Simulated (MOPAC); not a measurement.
# PM6 run of C5H11NO (pivalamide)

What is the adiabatic ionisation energy of C5H11NO (pivalamide) at PM6? 

Program for the calculation: MOPAC 23.2.5.

6 further runs of the same task are left out: 6 set aside as unsound or not needed.

**The experiment to reproduce.**

CRC Handbook of Chemistry and Physics quotes, for the gas at 298.15 K: heat of formation -74.8 kcal/mol.

The runs below are set against these values where they give the same quantity.

**1. The structure to begin with**

C5H11NO: 18 atoms, total charge 0, spin state singlet. SMILES: `CC(C)(C)C(N)=O`. All atoms were displaced at random from a relaxed shape. The run starts from this shape.

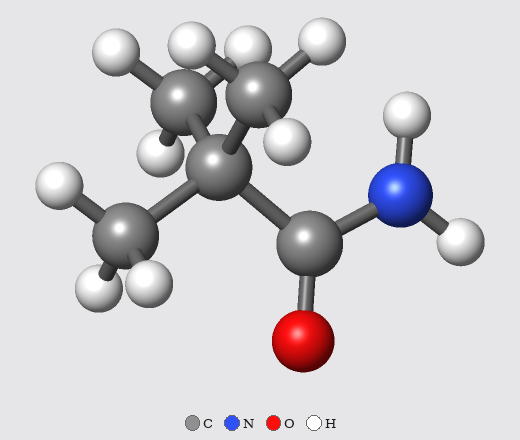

The structure, seen from a chosen angle (carbon grey, nitrogen blue, oxygen red, hydrogen white).

**2. A geometry optimisation at PM6**

job.mop

```
PM6 DISP PRECISE GRADIENTS EF GNORM=0.02 CYCLES=300 AUX(PRECISION=6) THREADS=1
pivalamide, PM6

C      0.913569     0.717405     0.997523
C      0.179542    -0.192358    -0.007425
C      1.226544    -1.014252    -0.779174
C     -0.799339    -1.106743     0.688695
C     -0.562786     0.688916    -1.026880
N     -1.490741     1.525247    -0.490107
O     -0.353359     0.665245    -2.223430
H      1.518456     0.089581     1.664673
H      1.595942     1.408508     0.488714
H      0.232165     1.289707     1.608276
H      0.712194    -1.636076    -1.506044
H      1.764337    -1.662510    -0.109446
H      1.915213    -0.389508    -1.301801
H     -1.358685    -1.699140    -0.019713
H     -0.282613    -1.782347     1.355497
H     -1.530642    -0.543154     1.293757
H     -1.691175     1.548163     0.489024
H     -2.012601     2.097050    -1.119978
```

Run with:

```sh
mopac job.mop
```

job.out:

```text
MOPAC v23.2.5
PM6 CALCULATION RESULTS
[...]
 *  GNORM      - EXIT WHEN GRADIENT NORM DROPS BELOW 0.020
[...]
           Empirical Formula: C5 H11 N O  =    18 atoms
      MOLECULAR POINT GROUP   :   Cs
[...]
 CYCLE:     1 TIME:   0.000 TIME LEFT:  2.00D  GRAD.:    72.747 HEAT: -66.54978
[...]
 CYCLE:    58 TIME:   0.000 TIME LEFT:  2.00D  GRAD.:     0.017 HEAT: -69.52323
[...]
     SCF FIELD WAS ACHIEVED
[...]
                              SUM =        -69.52323 KCAL/MOL = FINAL HEAT OF FORMATION
          TOTAL ENERGY            =      -1234.20616 EV
          ELECTRONIC ENERGY       =      -5660.97343 EV
          CORE-CORE REPULSION     =       4426.76727 EV
          COSMO AREA              =        145.45 SQUARE ANGSTROMS
          COSMO VOLUME            =        144.06 CUBIC ANGSTROMS
          GRADIENT NORM           =          0.01730          =       0.00408 PER ATOM
          IONIZATION POTENTIAL    =         10.180450 EV
          HOMO LUMO ENERGIES (EV) =        -10.180  1.241
          NO. OF FILLED LEVELS    =         21
          MOLECULAR WEIGHT        =        101.1480         POINT GROUP:  Cs
[...]
                             CARTESIAN COORDINATES
   1    C        0.926205512     0.706841992     1.009652407
   2    C        0.204761881    -0.197025087     0.000970859
   3    C        1.226490950    -1.032712195    -0.780607420
   4    C       -0.801200809    -1.117651349     0.704904606
   5    C       -0.555505471     0.687504040    -1.020699454
   6    N       -1.527358427     1.555198909    -0.517886420
   7    O       -0.359744722     0.669646222    -2.224348228
   8    H        1.565925403     0.114103082     1.675257959
   9    H        1.575711522     1.432741460     0.504429903
  10    H        0.234392143     1.266499378     1.645614324
  11    H        0.735557403    -1.652067190    -1.543510004
  12    H        1.798382515    -1.693416083    -0.123605903
  13    H        1.936013217    -0.392748082    -1.321917945
[...]
              NET ATOMIC CHARGES AND DIPOLE CONTRIBUTIONS
  ATOM NO.   TYPE          CHARGE      No. of ELECS.   s-Pop       p-Pop
    1          C          -0.510397        4.5104     1.09055     3.41985
    2          C           0.132134        3.8679     1.08723     2.78063
    3          C          -0.498699        4.4987     1.08974     3.40896
    4          C          -0.510325        4.5103     1.09056     3.41977
    5          C           0.548898        3.4511     1.10517     2.34593
    6          N          -0.602274        5.6023     1.48171     4.12057
    7          O          -0.547307        6.5473     1.85462     4.69269
    8          H           0.164662        0.8353     0.83534
    9          H           0.164942        0.8351     0.83506
   10          H           0.150998        0.8490     0.84900
   11          H           0.170080        0.8299     0.82992
   12          H           0.153837        0.8462     0.84616
[...]
 DIPOLE           X         Y         Z       TOTAL
 POINT-CHG.    -0.344    -0.227     3.903     3.925
 HYBRID        -0.370     0.350     0.078     0.515
 SUM           -0.714     0.123     3.981     4.047
[...]
 * JOB ENDED NORMALLY *
[...]
```

It took 0.16 s on 1 thread of Intel Xeon 6975P-C (Granite Rapids), shared host.

Steps, from the record of the run:

| step | energy from the first frame kept (eV) | largest force (eV/Å) |
| --- | --- | --- |
| 0 | 0.0000 | 1.5871 |
| 3 | -0.0911 | 0.9371 |
| 6 | -0.1151 | 0.3916 |
| 9 | -0.1238 | 0.1565 |
| 12 | -0.1264 | 0.1539 |
| 15 | -0.1278 | 0.0845 |
| 18 | -0.1283 | 0.0259 |
| 21 | -0.1286 | 0.0235 |
| 24 | -0.1287 | 0.0113 |
| 27 | -0.1288 | 0.0081 |
| 30 | -0.1288 | 0.0066 |
| 33 | -0.1288 | 0.0065 |
| 36 | -0.1289 | 0.0065 |
| 39 | -0.1289 | 0.0059 |
| 42 | -0.1289 | 0.0025 |
| 45 | -0.1289 | 0.0020 |
| 48 | -0.1289 | 0.0012 |
| 51 | -0.1289 | 0.0006 |
| 54 | -0.1289 | 0.0012 |
| 57 | -0.1289 | 0.0003 |

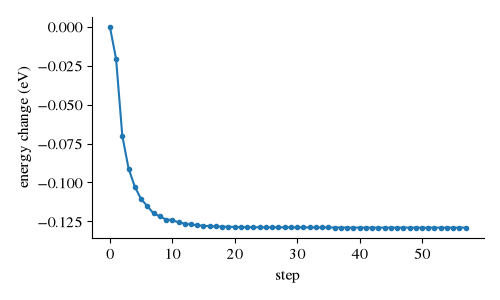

Energy along the run.

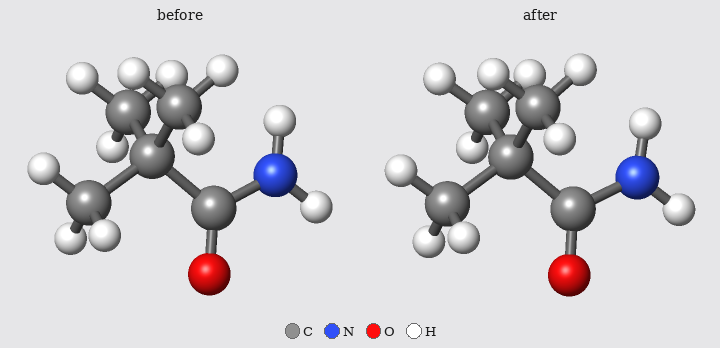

Before and after, at one scale.

After the run. Some bond lengths: C1–C2 1.535 Å, C2–C3 1.534 Å, C2–C4 1.535 Å, C2–C5 1.551 Å, C5–N6 1.397 Å, C5–O7 1.220 Å, C1–H8 1.097 Å, C1–H9 1.097 Å, C1–H10 1.094 Å, C3–H11 1.098 Å, C3–H12 1.093 Å, C3–H13 1.098 Å, C4–H14 1.097 Å, C4–H15 1.097 Å, C4–H16 1.094 Å, N6–H17 1.000 Å. Some angles: C1–C2–C3 110.0°, C1–C2–C4 111.1°, C1–C2–C5 109.1°, C3–C2–C4 110.1°, C3–C2–C5 107.6°, C4–C2–C5 108.8°, C2–C5–N6 117.3°, C2–C5–O7 124.3°, N6–C5–O7 118.4°, C2–C1–H8 110.8°.

**3. The doublet cation: a structure relaxation at PM6**

run.mop

```
PM6 DOUBLET UHF GNORM=0.05 CYCLES=300 CHARGE=1 DISP AUX(PRECISION=6) T=10M THREADS=1
C5H11NO

C      0.926206 1     0.706842 1     1.009652 1
C      0.204762 1    -0.197025 1     0.000971 1
C      1.226491 1    -1.032712 1    -0.780607 1
C     -0.801201 1    -1.117651 1     0.704905 1
C     -0.555505 1     0.687504 1    -1.020699 1
N     -1.527358 1     1.555199 1    -0.517886 1
O     -0.359745 1     0.669646 1    -2.224348 1
H      1.565925 1     0.114103 1     1.675258 1
H      1.575712 1     1.432741 1     0.504430 1
H      0.234392 1     1.266499 1     1.645614 1
H      0.735557 1    -1.652067 1    -1.543510 1
H      1.798383 1    -1.693416 1    -0.123606 1
H      1.936013 1    -0.392748 1    -1.321918 1
H     -1.379259 1    -1.706725 1    -0.018380 1
H     -0.284964 1    -1.831112 1     1.358990 1
H     -1.512274 1    -0.567497 1     1.327860 1
H     -1.751315 1     1.634914 1     0.453936 1
H     -2.042839 1     2.145222 1    -1.151699 1
```

Run with:

```sh
mopac run.mop
```

run.out:

```text
MOPAC v23.2.5
PM6 CALCULATION RESULTS
[...]
 *  GNORM      - EXIT WHEN GRADIENT NORM DROPS BELOW 0.050
[...]
           Empirical Formula: C5 H11 N O  =    18 atoms
      MOLECULAR POINT GROUP   :   Cs
[...]
 CYCLE:     1 TIME:   0.008 TIME LEFT: 10.00M  GRAD.:   113.304 HEAT:  151.2442
[...]
 CYCLE:    67 TIME:   0.000 TIME LEFT: 10.00M  GRAD.:     0.050 HEAT:  143.1159
[...]
     SCF FIELD WAS ACHIEVED
[...]
                              SUM =        143.11587 KCAL/MOL = FINAL HEAT OF FORMATION
          TOTAL ENERGY            =      -1224.98526 EV
          ELECTRONIC ENERGY       =      -5611.36083 EV
          CORE-CORE REPULSION     =       4386.37557 EV
          COSMO AREA              =        146.64 SQUARE ANGSTROMS
          COSMO VOLUME            =        145.37 CUBIC ANGSTROMS
          GRADIENT NORM           =          0.04979          =       0.01173 PER ATOM
          IONIZATION POTENTIAL    =         16.155456 EV
          ALPHA SOMO LUMO (EV)    =        -16.415 -5.092
          BETA  SOMO LUMO (EV)    =        -16.155 -7.882
          NO. OF ALPHA ELECTRONS  =         21
          NO. OF BETA  ELECTRONS  =         20
          MOLECULAR WEIGHT        =        101.1480         POINT GROUP:  Cs
[...]
                             CARTESIAN COORDINATES
   1    C        0.918355227     0.724228681     0.984393078
   2    C        0.235246802    -0.226742052     0.007184204
   3    C        1.255601212    -1.068694289    -0.754946809
   4    C       -0.815431978    -1.102765493     0.681913678
   5    C       -0.481299154     0.626518347    -1.070726731
   6    N       -1.574063457     1.587812803    -0.486741615
   7    O       -0.418367759     0.740886184    -2.243923758
   8    H        1.585491294     0.154555122     1.662695889
   9    H        1.581557888     1.452149865     0.494911573
  10    H        0.238163650     1.262596405     1.650907038
  11    H        0.799963144    -1.738834057    -1.499197710
  12    H        1.819584199    -1.724087491    -0.068719430
  13    H        2.011630983    -0.467174966    -1.281417694
[...]
              NET ATOMIC CHARGES AND DIPOLE CONTRIBUTIONS
  ATOM NO.   TYPE          CHARGE      No. of ELECS.   s-Pop       p-Pop
    1          C          -0.557157        4.5572     1.09374     3.46341
    2          C           0.224455        3.7755     1.09001     2.68554
    3          C          -0.543164        4.5432     1.09423     3.44894
    4          C          -0.556899        4.5569     1.09378     3.46312
    5          C           0.448101        3.5519     1.21877     2.33313
    6          N          -0.093809        5.0938     1.56227     3.53153
    7          O          -0.213518        6.2135     1.84992     4.36359
    8          H           0.215296        0.7847     0.78470
    9          H           0.189040        0.8110     0.81096
   10          H           0.168769        0.8312     0.83123
   11          H           0.190947        0.8091     0.80905
   12          H           0.203844        0.7962     0.79616
[...]
 DIPOLE           X         Y         Z       TOTAL
 POINT-CHG.    -2.972     2.529     2.194     4.477
 HYBRID        -0.710     0.710    -0.193     1.022
 SUM           -3.681     3.238     2.001     5.295
[...]
                    (S**2)  =    0.776200
[...]
 * JOB ENDED NORMALLY *
[...]
```

Run time: 0.2 s. Hardware: 1 thread of Intel Xeon 6975P-C (Granite Rapids), shared host.

The path in brief:

| step | energy from the first frame kept (eV) | largest force (eV/Å) |
| --- | --- | --- |
| 0 | 0.0000 | 3.7789 |
| 3 | -0.3016 | 0.4203 |
| 6 | -0.3320 | 0.3146 |
| 9 | -0.3414 | 0.2379 |
| 12 | -0.3475 | 0.2435 |
| 15 | -0.3504 | 0.1478 |
| 18 | -0.3515 | 0.0311 |
| 21 | -0.3520 | 0.0169 |
| 24 | -0.3523 | 0.0261 |
| 27 | -0.3524 | 0.0078 |
| 30 | -0.3524 | 0.0053 |
| 33 | -0.3524 | 0.0020 |
| 36 | -0.3524 | 0.0019 |
| 39 | -0.3524 | 0.0246 |
| 42 | -0.3525 | 0.0019 |
| 45 | -0.3525 | 0.0022 |
| 48 | -0.3525 | 0.0030 |
| 51 | -0.3521 | 0.0371 |
| 54 | -0.3525 | 0.0058 |
| 57 | -0.3525 | 0.0080 |
| 60 | -0.3523 | 0.1152 |
| 63 | -0.3525 | 0.0019 |
| 66 | -0.3525 | 0.0008 |

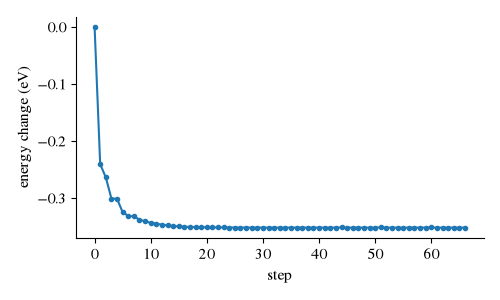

Energy along the run.

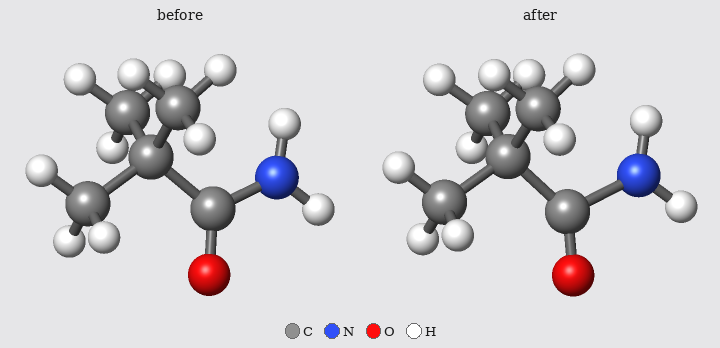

Before and after, at one scale.

After the run. Some bond lengths: C1–C2 1.525 Å, C2–C3 1.527 Å, C2–C4 1.525 Å, C2–C5 1.550 Å, C5–N6 1.568 Å, C5–O7 1.180 Å, C1–H8 1.109 Å, C1–H9 1.100 Å, C1–H10 1.094 Å, C3–H11 1.100 Å, C3–H12 1.104 Å, C3–H13 1.100 Å, C4–H14 1.100 Å, C4–H15 1.109 Å, C4–H16 1.094 Å, N6–H17 1.014 Å. Some angles: C1–C2–C3 111.4°, C1–C2–C4 112.5°, C1–C2–C5 108.0°, C3–C2–C4 111.4°, C3–C2–C5 105.4°, C4–C2–C5 107.8°, C2–C5–N6 113.6°, C2–C5–O7 136.0°, N6–C5–O7 110.4°, C2–C1–H8 109.9°.

**4. What came out**

Level: PM6.

```
                                                               quantity           value
                                    run 1, PM6: total energy at the end    -45.35624 Eh
                                              run 1, PM6: dipole moment          4.05 D
                                                run 1, PM6: HOMO energy       -10.18 eV
                                                run 1, PM6: LUMO energy         1.24 eV
                                              run 1, PM6: HOMO–LUMO gap        11.42 eV
                                          run 1, PM6: heat of formation  -69.5 kcal/mol
                                doublet cation: total energy at the end    -45.01738 Eh
                             doublet cation: HOMO energy (over α and β)       -16.16 eV
                             doublet cation: LUMO energy (over α and β)        -7.88 eV
                                      doublet cation: heat of formation  143.1 kcal/mol
                                                   doublet cation: ⟨S²⟩           0.776
adiabatic ionisation energy (to the doublet cation, no zero-point term)        9.221 eV
```

**Reading.** The adiabatic ionisation energy (to the doublet cation, no zero-point term) is 9.22 eV (890 kJ/mol). The optimisation (run 1, PM6) took 57 steps and changed the energy by -0.129 eV. The measured heat of formation at 298 K is -74.8 kcal/mol (CRC Handbook of Chemistry and Physics); the method is off by +5.3 kcal/mol. The optimisation (doublet cation) took 66 steps and changed the energy by -0.352 eV.
